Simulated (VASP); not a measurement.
# Density of states of CaO

Lime (CaO) in the cubic space group Fm3̄m; a = 4.792 Å. Computed with PBE-D3(BJ) in VASP (12 × 12 × 12 k-points). The cell was relaxed with PBE-D3(BJ). Zero is the top of the valence band.

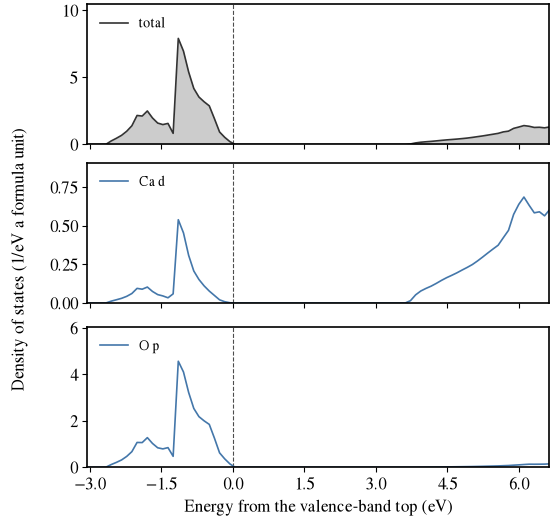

A gap of 3.63 eV parts the filled from the empty states on this mesh. From about −2.6 eV up to zero the filled states follow one another without a break and hold 6 electrons a formula unit; taken together they are mostly O p (about 60 %). The run's other 10 electrons a formula unit lie deeper. In the first eV above the gap the states are mainly Ca d (about 50 %). PBE as a rule gives too small a gap, so the measured one is probably larger. Shares are parts of the total, and like the curves by orbital they count only what lies inside spheres round the atoms.

Cost of the run (VASP, SCF and DOS, PBE+D3(BJ), CaO, 2 atoms, k-mesh 12×12×12, cutoff 520 eV): 12 s of wall time on 2 MPI ranks of Intel Xeon Platinum 8488C (Sapphire Rapids), shared host.
